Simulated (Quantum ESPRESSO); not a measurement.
Two runs for the Cd K edge of atom 1 in CdO (Monteponite, Fm-3m). Run A: Quantum ESPRESSO XSpectra, PBE, excited-electron core hole (neutral cell), 12-atom cell with 5.8 Å between holes, 5×5×5 k points, dipole transitions, Lorentzian half width 0.4 eV. Run B differs in one choice.

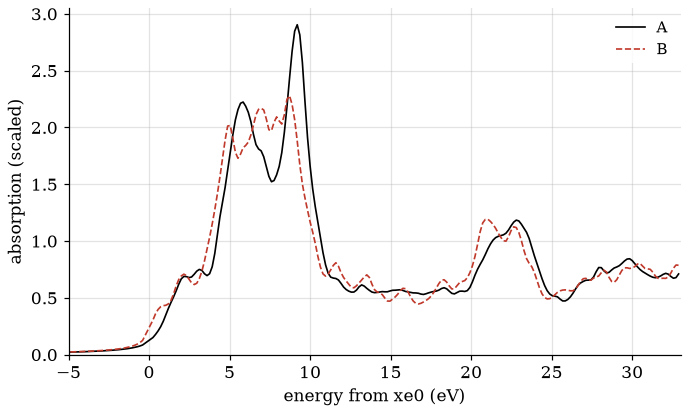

Energy from the energy zero of the input (xe0, at the border of filled and empty states); intensity scaled to a mean of 1 over the first 20 eV.

**Question.** What was changed?
a) the size of the supercell
b) the volume of the cell
c) the radius of the reconstruction
d) the plane-wave cutoff

(a): run B changes the supercell atoms from 12 to 6, and the k mesh follows the cell. The scaled spectrum changes by 22 % r.m.s. The highest intensity below 24 eV goes from 9.2 eV (2.90) to 8.7 eV (2.28). Other settings could leave a like mark; this is the one that was changed.

Measured cost of this study's runs, whether or not they are used above (PBE, CdO, cutoff 47 Ry), all on 4 MPI ranks of Intel Xeon 6975P-C (Granite Rapids), shared host:

| program | run | atoms | k-mesh | core hole | wall time |
| --- | --- | --- | --- | --- | --- |
| Quantum ESPRESSO's pw.x | SCF | 2 | 10×10×10 | – | 5.9 s |
| Quantum ESPRESSO's pw.x | SCF | 12 | 5×5×5 | XCH | 90 s |
| Quantum ESPRESSO's xspectra.x | absorption spectrum | 12 | 5×5×5 | XCH | 2.4 min |
| Quantum ESPRESSO's pw.x | SCF (altered settings) | 6 | 8×8×8 | XCH | 28 s |
| Quantum ESPRESSO's xspectra.x | absorption spectrum (altered settings) | 6 | 7×7×7 | XCH | 1.7 min |

Each time is that of one step. Some steps read the files of earlier runs, which need not all be listed here.

[Hosts, paths, dates, database ids (printed as entryN), source tags and the programs' standing remarks are cut or masked in the printed files.]

[Lists of maxima count a maximum above −3 eV only where it reaches 4 % of the highest in the window and stands out from its surroundings by 2 % of it (1.5 % where it reaches 55 %); shoulders and weaker maxima are passed over, and of the rest the first, up to two pre-edge ones and the few strongest are named.]

[This study's Quantum ESPRESSO runs used version 7.5.]
